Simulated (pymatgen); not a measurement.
# Diffraction lines of WC

WC is hexagonal, space group P6̄m2 (No. 187). This is a computed pattern, not a measured one: kinematic neutron intensities for neutrons of 1.909 Å from 10° to 120°, with B factors of 0.9 to 1.7 Å², nuclear scattering alone. Lines under 0.5 % of the strongest are left out.

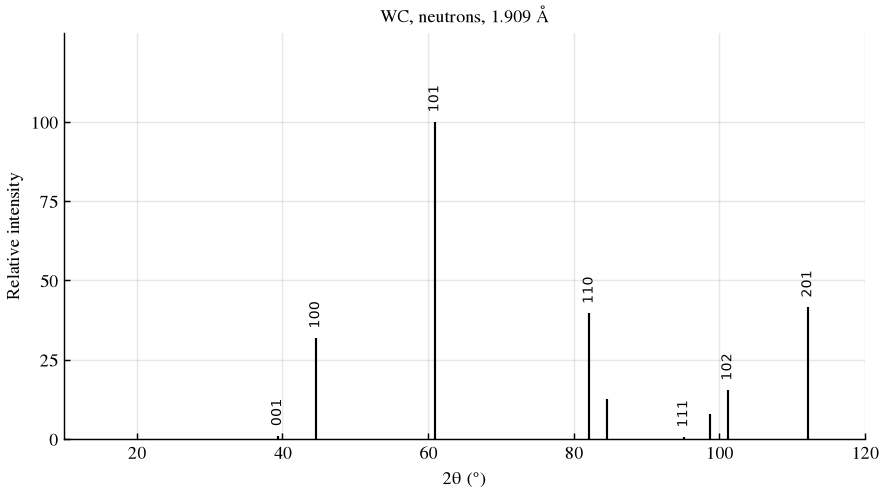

## Questions

1. What d belongs to the highest line, at 2θ = 60.92°?
2. Where would the line at 44.57° stand with neutrons of 2.4 Å?
3. (110) stands at 82.11° and (002) at 84.60°. What are a and c of this hexagonal cell?
4. How many lines reach a fifth of the strongest?

## Answers

1. d = λ / (2 sin θ) = 1.9090 / (2 × sin 30.460°) = 1.883 Å; the planes are (101).
2. The spacing stays at 2.517 Å, so sin θ = 2.4 / (2 × 2.517) = 0.4768 and 2θ = 56.9°.
3. (110) gives a = d√(4(h² + hk + k²)/3) = 1.453 × 2.000 = 2.91 Å; (002) gives c = 2d = 2 × 1.418 = 2.84 Å.
4. Four: at 44.6°, 60.9°, 82.1° and 112.1°.

Measured cost: 1.3 s on 1 thread of Arm Neoverse V2, shared host (pymatgen, neutron powder pattern, WC).
